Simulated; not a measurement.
# The substitutional impurity As_Mg in MgF2 (P4_2/mnm) at charge 0, part 2 of 2

How does the lattice of MgF2 (P4_2/mnm) respond to As_Mg at charge 0, and which states lie at the filling edge? The model is a cell of 72 host atoms with 1 Mg taken out and 1 As put in.

Plane-wave PAW DFT, PBEsol; relaxation and single points of a defect supercell.

So far: The starting structure; Relaxation, PBEsol.

## Step 2: Relaxation, PBEsol (continued)

Level of this step: plane-wave PAW DFT, PBEsol; relaxation of all atoms of a defect supercell; PAW set soft_1.

Relaxation path:

| step | energy less that of the first step (eV) | largest force component (eV/Å) |
| --- | --- | --- |
| 1 | 0.0000 | 2.9994 |
| 2 | -1.5928 | 1.6164 |
| 3 | -2.3898 | 0.3354 |
| 4 | -2.4559 | 0.4208 |
| 5 | -2.5256 | 0.3595 |
| 6 | -2.5814 | 0.1651 |
| 7 | -2.6002 | 0.0534 |
| 8 | -2.6027 | 0.0175 |

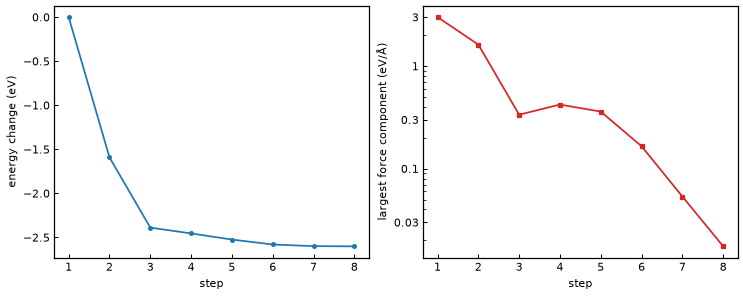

Energy and largest force along the relaxation.

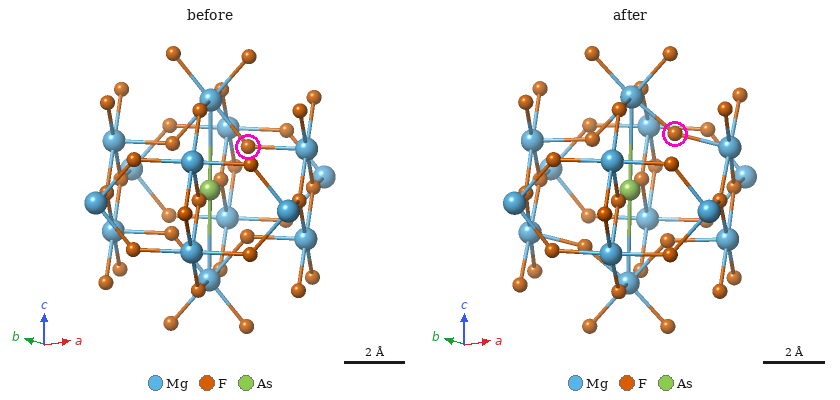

Before and after: the atoms that start within 5 Å of the centre. F54, which moves most, is ringed if it is among them.

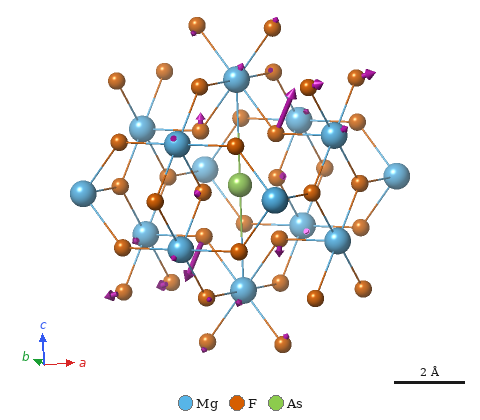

Displacements in the relaxation from the typed sites near the centre, exaggerated, the mean shift taken out; the longest in the cell stands for 0.48 Å.

The atoms that moved most (Å, from the sites as typed, ahead of the random displacement, the mean shift of all atoms taken out):

| atom | dx | dy | dz | length |
| --- | --- | --- | --- | --- |
| F54 | 0.163 | -0.135 | 0.429 | 0.478 |
| F28 | -0.160 | 0.137 | -0.426 | 0.475 |
| F39 | 0.129 | -0.094 | 0.045 | 0.166 |
| F29 | -0.128 | 0.093 | -0.045 | 0.165 |
| F27 | -0.087 | 0.120 | -0.042 | 0.155 |
| F41 | 0.087 | -0.119 | 0.041 | 0.153 |
| F34 | 0.003 | -0.005 | 0.125 | 0.125 |
| F48 | -0.004 | 0.004 | -0.124 | 0.124 |

The largest force component ends at 0.0175 eV/Å, within the tolerance of 0.02 eV/Å. The energy fell by 2.60 eV, counted from the randomly displaced start.

Neighbours of As68 at the end:

| atom | distance (Å) |
| --- | --- |
| F71 | 2.066 |
| F15 | 2.066 |
| F48 | 2.095 |
| F34 | 2.095 |
| F28 | 2.467 |
| F54 | 2.468 |
| Mg56 | 3.139 |
| Mg62 | 3.139 |

## Step 3: Single point

Defect states can disperse in a cell of this size, so the energy is taken again at a 2×2×2 shifted mesh, on the relaxed structure. This run also reports how far each state near the gap is spread, and the spin density at the nuclei.

The sampling is now a 2×2×2 shifted mesh.

The input, q0_M1.point/input.yaml:

```yaml
crystal:
  checkpoint: "../q0_M1.relax.run"
  host: checkpoint
basis:
  ecutwfc: 420
  xc_grid: 2
hamiltonian:
  xc: pbesol
  pseudopotentials: { kind: paw, paw: { folder: soft_1 }, xc_functional: pbe }
kpoints:
  mp_grid: { grid: [2, 2, 2], shift: [0.5, 0.5, 0.5] }
magnetization:
  spin_polarized: true
  initial_magnetization: 1
  spin_locking: { lock_magnetization: hard }
scf:
  occupations: { method: fermi_dirac, width: 0.01 }
  max_iter: 60
output:
  forces: true
  eigenvalues: true
  charged_corrections:
    epsilon: [2.03, 2.03, 2.06]
    static_epsilon: [5.73, 5.73, 4.84]
    defect_position: [0.5, 0.5, 0.666667]
  eigenstates: { localisation: true }
  populations: true
  efg: {}
  band_densities: [{ bands: [v1, v1] }, { bands: [c1, c1] }]
  write_density: true
  write_potential: true
  volumetric_format: npy
checkpoint:
  read: "../q0_M1.relax.run"
  write: "../q0_M1.point.run"
  compress: false
  write_wavefunctions: false
  write_every: 100000
```

Run with:

```console
dft run input.yaml --threads 4 --pin off --max-ram 15073MiB --backend cpu --events-out ev --progress --plain --runs-dir out
```

Numbers of over 12 decimals in the logs are rounded to 6 here.

Log:

```text
[...]
crystal.checkpoint: the structure is that of <dir>, a `relax` run, at its step 8: its result, under pbesol at a charge of 0 e; 72 atoms read, 0 with a starting moment; crystal.structure_sha256 for this input is
[...]
Crystal: 72 atoms, lattice volume = 791.292 Å³
Basis set: ecut = 420 eV, 15483 PW (Γ), exchange–correlation on 128×128×128 points (8 copies of the dense FFT grid, shifted against one another)
Bands: 363, of which v1, the nominal top of the filled ones, is band 291 counted from 1 (290 counted from 0)
Symmetry: 1 space group operations
[...]
k-points: 4 of 8 (time reversal used)
[...]
Stability of the state it starts from, as read at its close in the collinear treatment: not read negative (Ritz values of 1 − χ₀K, real part plus size of imaginary part, from 1.0 to 1.2, by its mixing steps under no symmetry); [...]
Starting moments: Σ|m| = 1 μB on 72 of 72 sites; this step starts from the density that it was given
[...]
iter 1 solved again at ethr=2.84e-8 eV; its pass at ethr=3.10e-3 eV (dr2=1.65e-4 eV) is discarded
[...]
SCF iter   4: F=-87323.793113 eV  HF=-87323.793113 eV  |F-HF|=6.11e-10  |Δ(HF+E_count)|=   6.15e-8  Δρ=4.39e-7 (↑4.39e-7 ↓4.28e-7)  dr2=4.22e-9  dr2_m=2.03e-10  M=1.000 μB ∫|m|=1.050 μB  ethr=1.25e-11  ⟨swp⟩=7.0  Hψ=15388  notcnv=0
SCF 1 converged in 4 iterations: F = -87323.793113 eV  dr2 = 4.22e-9
[...]
SCF converged after 4 iterations
Magnetization: 1.0000 μB (291.0000 up, 290.0000 down)
Absolute magnetization: 1.0521 μB (∫|ρ↑−ρ↓|, with the PAW one-centre terms)
[...]
Per-site moments (μB) at R_I (Å): [(3.7764629580822146e-6, 0.819673), (3.3968329404564507e-6, 0.813601), (0.000186986, 0.820756), [... 69 left out ...]
Free energy (F): -87323.793113 eV
[...]
Internal energy: -87323.793113 eV  (E = F + TS)
E sigma→0 (E₀):  -87323.793113 eV
Fermi energy:    7.601247 (↑ 8.012638, ↓ 5.741661) eV
[...]
--- Forces (eV/Å), atoms counted from 1 ---
  atom   1  Mg    -0.00081642     0.00078062    -0.00004079
  atom   2  Mg    -0.00134517    -0.00062119    -0.00046307
  [... 12 atoms left out ...]
  atom  15  F      0.01455746     0.01025105     0.00279170
  [... 12 atoms left out ...]
  atom  28  F      0.00399268    -0.00086530     0.00093161
  [... 5 atoms left out ...]
  atom  34  F     -0.00405694     0.00408324    -0.01459540
  [... 13 atoms left out ...]
  atom  48  F      0.00379103     0.00008936     0.01097009
  [... 4 atoms left out ...]
  atom  53  F      0.00197054    -0.00151932    -0.00036702
  atom  54  F     -0.00533755     0.00153806    -0.00828104
  [... 1 atom left out ...]
  atom  56  Mg     0.00484757    -0.00186030     0.01104464
  [... 5 atoms left out ...]
  atom  62  Mg    -0.00680181     0.00175851    -0.00714063
  [... 5 atoms left out ...]
  atom  68  As     0.00137218    -0.00367681     0.00150687
  [... 2 atoms left out ...]
  atom  71  F     -0.01681642    -0.00487712    -0.00569653
  [... 1 atom left out ...]
  max |Σ_I F_I| component: 2.47e-6 eV/Å
--- PAW observables at the nuclei: V_zz in 10²¹ V/m², potentials from the cell's mean, atoms counted from 1 ---
  [... 28 lines on atoms farther from the defect left out ...]
  atom  15  F  V_zz =    -7.296645   η = 0.9547   by run symmetry: allowed
            electrostatic potential = -735.004733 V   contact ρ = 3116.263836 e/Å³   contact ρ_s (e/Å³): all electrons -0.036615, valence -0.014630
  [... 24 lines on atoms farther from the defect left out ...]
  atom  28  F  V_zz =    +5.085294   η = 0.4246   by run symmetry: allowed
[...]
atom  34  F  V_zz =    +6.424082   η = 0.9799   by run symmetry: allowed
[...]
atom  48  F  V_zz =    +6.442075   η = 0.9768   by run symmetry: allowed
[...]
atom  53  F  V_zz =    -4.802889   η = 0.3148   by run symmetry: allowed
[...]
atom  54  F  V_zz =    +5.090033   η = 0.4231   by run symmetry: allowed
[...]
atom  56  Mg V_zz =    -1.236100   η = 0.1075   by run symmetry: allowed
[...]
atom  62  Mg V_zz =    -1.237281   η = 0.1055   by run symmetry: allowed
[...]
atom  68  As V_zz =   -61.700330   η = 0.0015   by run symmetry: allowed
[...]
atom  71  F  V_zz =    -7.298405   η = 0.9555   by run symmetry: allowed
[...]
--- Band table (eV; the first three rows and the last of 8) ---
[...]
[... further k-points left out ...]
--- Löwdin populations: 72 sites ---
  site symbol       q [e]    m [muB]
     0     Mg      8.3446     0.0000
     1     Mg      8.3437     0.0000
  [... 12 atoms left out ...]
    14      F      7.6251     0.0080
  [... 12 atoms left out ...]
    27      F      7.7341     0.0598
  [... 5 atoms left out ...]
    33      F      7.6264     0.0063
  [... 13 atoms left out ...]
    47      F      7.6262     0.0063
  [... 4 atoms left out ...]
    52      F      7.7752     0.0015
    53      F      7.7342     0.0597
  [... 1 atom left out ...]
    55     Mg      8.3461    -0.0001
  [... 5 atoms left out ...]
    61     Mg      8.3461    -0.0001
  [... 5 atoms left out ...]
    67     As     14.0376     0.8258
  [... 2 atoms left out ...]
    70      F      7.6251     0.0080
  [... 1 atom left out ...]
  spilling = 0.004232 (of n_electrons = 581.000000)
--- Band densities, each state counted as filled ---
  window                                       electrons  max residual (eV)  cut levels
  bands: [v1, v1]                    1.000000 + 1.000000             2.6e-4           0
  bands: [c1, c1]                    1.000000 + 1.000000             2.0e-4           0
```

Wall time 2.4 min (4 threads of Intel Xeon Platinum 8259CL at 2.50GHz (Skylake/Cascade Lake), shared host); peak memory 5.5 GiB.

Under PBEsol at a 2×2×2 shifted mesh the largest force component on this structure is 0.02 eV/Å.

States next to the filling edge at the first k-point, on the run's own zero (eigenstates.tsv). The participation number counts the atoms that a state is spread over, of 72; bands count from 0.

| spin | band | energy (eV) | occupation | participation | largest share on | share |
| --- | --- | --- | --- | --- | --- | --- |
| down | 284 | 2.091 | 1.00 | 36.1 | F28 | 0.05 |
| down | 285 | 2.104 | 1.00 | 15.8 | F54 | 0.10 |
| down | 286 | 2.163 | 1.00 | 20.1 | F54 | 0.11 |
| down | 287 | 2.383 | 1.00 | 6.3 | F28 | 0.27 |
| down | 288 | 2.420 | 1.00 | 9.3 | F54 | 0.22 |
| down | 289 | 3.322 | 1.00 | 7.8 | As68 | 0.22 |
| down | 290 | 8.164 | 0.00 | 2.8 | As68 | 0.58 |
| down | 291 | 9.324 | 0.00 | 4.2 | As68 | 0.44 |
| down | 292 | 9.449 | 0.00 | 5.0 | As68 | 0.40 |
| down | 293 | 10.158 | 0.00 | 44.6 | As68 | 0.10 |
| down | 294 | 11.242 | 0.00 | 56.9 | Mg50 | 0.02 |
| up | 285 | 2.069 | 1.00 | 28.8 | F3 | 0.06 |
| up | 286 | 2.131 | 1.00 | 25.2 | F28 | 0.10 |
| up | 287 | 2.345 | 1.00 | 7.0 | F28 | 0.25 |
| up | 288 | 2.390 | 1.00 | 11.3 | F54 | 0.19 |
| up | 289 | 3.066 | 1.00 | 8.4 | As68 | 0.19 |
| up | 290 | 7.041 | 1.00 | 2.7 | As68 | 0.58 |
| up | 291 | 8.991 | 0.00 | 3.8 | As68 | 0.47 |
| up | 292 | 9.118 | 0.00 | 4.1 | As68 | 0.44 |
| up | 293 | 10.102 | 0.00 | 62.5 | As68 | 0.05 |
| up | 294 | 11.219 | 0.00 | 56.5 | F53 | 0.02 |
| up | 295 | 11.295 | 0.00 | 53.9 | F5 | 0.03 |

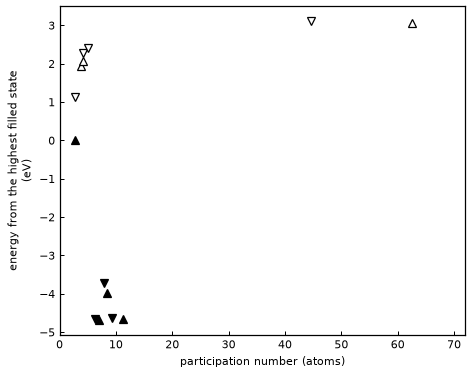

States next to the filling edge at the first k-point: energy against spread. Filled marks are occupied, open marks empty; triangles up and down are the spins.

Under PBEsol at the first k-point of a 2×2×2 shifted mesh, the highest filled state is spin up, spread over 3 of 72 atoms, and the lowest empty one, 1.12 eV above it, is spin down, spread over 3 of 72 atoms.

Valence electrons by atom (Löwdin), nearest atoms first, with the excess over far atoms of the same element, which can also hold differences between inequivalent host sites (the log counts sites from 0):

| atom | distance from the centre (Å) | electrons | excess |
| --- | --- | --- | --- |
| As68 | 0.01 | 14.038 | - |
| F71 | 2.07 | 7.625 | -0.151 |
| F15 | 2.07 | 7.625 | -0.151 |
| F48 | 2.09 | 7.626 | -0.150 |
| F34 | 2.10 | 7.626 | -0.150 |
| F28 | 2.47 | 7.734 | -0.042 |
| F54 | 2.47 | 7.734 | -0.042 |
| Mg62 | 3.13 | 8.346 | 0.002 |

The largest moments in the atoms' spheres: As68 0.27, F28 0.06, F54 0.06, F15 0.01, F71 0.01, F48 0.01 μB.

Contact couplings A = (2/3) μ0 ge μB gN μN ρs / (2S h), for each element's most abundant magnetic isotope:

| atom | isotope | distance from the centre (Å) | contact spin density (e/Å³) | A (MHz) |
| --- | --- | --- | --- | --- |
| F28 | 19F | 2.47 | 0.967 | 603.0 |
| F54 | 19F | 2.47 | 0.964 | 601.0 |
| As68 | 75As | 0.01 | -1.89 | -215.3 |
| F71 | 19F | 2.07 | -0.0368 | -23.0 |
| F15 | 19F | 2.07 | -0.0366 | -22.8 |
| F53 | 19F | 3.51 | 0.0314 | 19.6 |
| F33 | 19F | 3.52 | 0.0311 | 19.4 |
| F51 | 19F | 3.51 | 0.0296 | 18.5 |
| F35 | 19F | 3.52 | 0.0296 | 18.4 |
| F39 | 19F | 4.82 | 0.0153 | 9.5 |

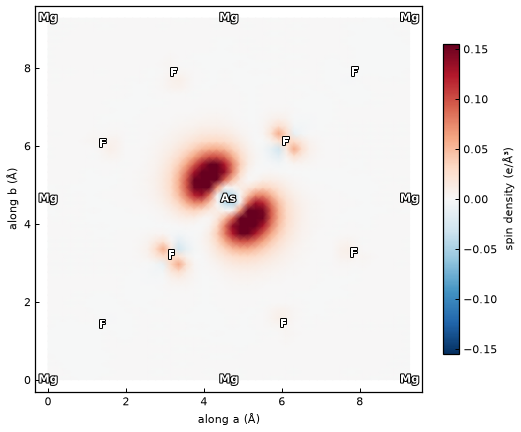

Spin density in the ab plane at fractional z = 0.667, through the centre, with atoms of Mg and F and As within 0.45 Å of it.

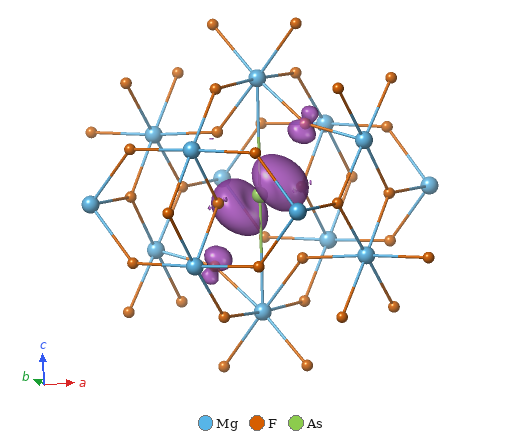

Surface of spin density = 0.071 e/Å³, which holds about 50 % of the integral of its size. Atoms within 5.5 Å of the centre are drawn.

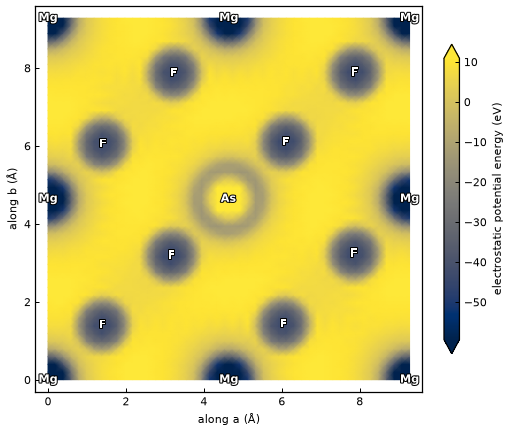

Electrostatic potential energy in the ab plane at fractional z = 0.667, through the centre, with atoms of Mg and F and As within 0.45 Å of it. With pseudopotentials it is smooth inside the atoms' cores, unlike the true potential.

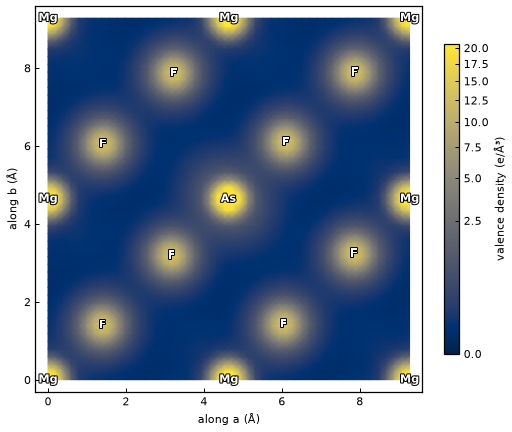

Valence density in the ab plane at fractional z = 0.667, through the centre, with atoms of Mg and F and As within 0.45 Å of it. It is the smooth field of the valence electrons, not physical close to the nuclei. The colour scale is stretched toward low values.

From the caveats of place-levels on the PBEsol run of this state at a 2×2×2 shifted mesh, each cut to its opening words:

- charge 0 (1 μB): its alignment with the host at atomic sites is doubtful: the mean over the far sites moves by +0.0710 eV from their farther parts to their nearer, more than [...]
- charge 0 (1 μB): flagged: stability check not made

## Step 4: What came out

| Property | Result |
| --- | --- |
| charge | 0 |
| total moment | 1.00 μB, locked in the input |
| energy gained in the first finished relaxation of this state as set up | 2.60 eV, from the randomly displaced start |
| largest displacement from the ideal sites | 0.48 Å |
| neighbours of As68 | F 2.07, F 2.07, F 2.09, F 2.10, F 2.47, F 2.47 Å |
| move of As68 off its site | 0.00 Å |
| highest filled state at the first k-point | spin up, spread over 3 of 72 atoms |
| lowest empty state at the first k-point | 1.12 eV above it, spin down, spread over 3 of 72 atoms |
| largest contact hyperfine coupling | 603 MHz (19F, F28) |

**Reading.** At charge 0 the cell relaxes by 2.60 eV from its start (a figure that depends in part on that start) in its first finished relaxation; after the last one (PBEsol) atoms stand up to 0.48 Å from the ideal sites; at the first k-point the highest filled state is spread over 3 of 72 atoms and the lowest empty one lies 1.12 eV above it. place-levels (PBEsol) holds charge 0 at 1 μB, and puts (+1/0) at 4.86 eV and (0/−1) at 5.87 eV above the valence top, with a gap of 6.89 eV. The energy fell by 2.603 eV from the randomly displaced start; against the sites as typed, F54 ends farthest off, by 0.48 Å, once the mean shift is taken out. What this leaves open: PBEsol makes the gap too small and tends to spread out bound carriers.

[Logs are printed without paths, hosts, clocks, repeated set-up lines and the standing remarks that a program may print on its own settings, such as how far it seeks lower states.]

[Hosts, paths, dates, database ids (printed as entryN), source tags and the programs' standing remarks are cut or masked in the printed files.]

[A defect's name tells the site on which it was built; relaxed atoms can leave that site.]

[For some hosts the program warned that the k-mesh of the response run may be too coarse for force constants and the static dielectric constant; such warnings are not shown here.]
